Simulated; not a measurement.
# Thermal expansion of MgO

Periclase (MgO, space group Fm3̄m, No. 225), with a = 4.254 Å. Computed with PBE phonons from the program in the quasi-harmonic approximation.

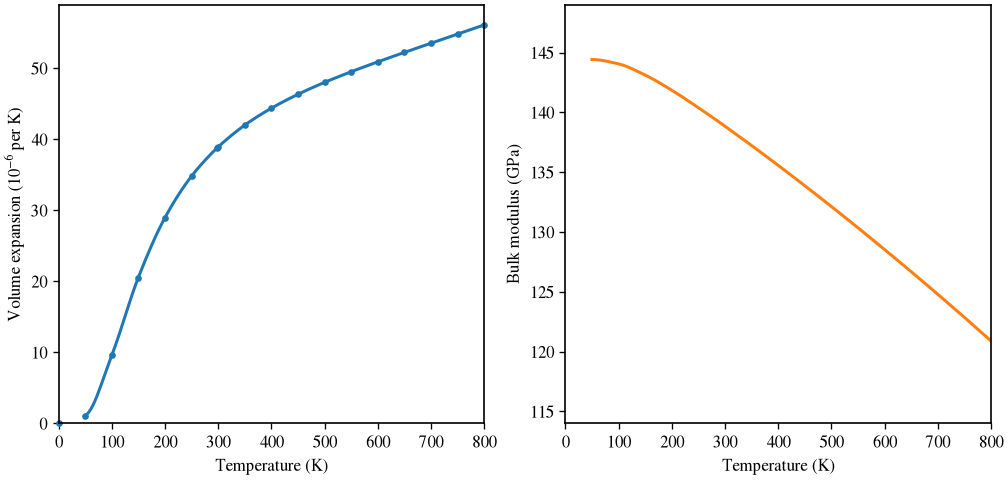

At 300 K the volume grows by 38.9 × 10⁻⁶ per kelvin, which is 13.0 × 10⁻⁶ for a length. The bulk modulus falls from 144 GPa near 0 K to 121 GPa at 800 K. These are quasi-harmonic values: phonons at several volumes, no other anharmonic effects.

Cost of the run (DFPT phonons and thermal expansion, PBE, MgO, 2 atoms, k-mesh 12×12×12, cutoff 487.2 eV, q-mesh 4×4×4): 8.3 min of wall time on 4 threads of Intel Xeon Platinum 8488C (Sapphire Rapids), shared host.
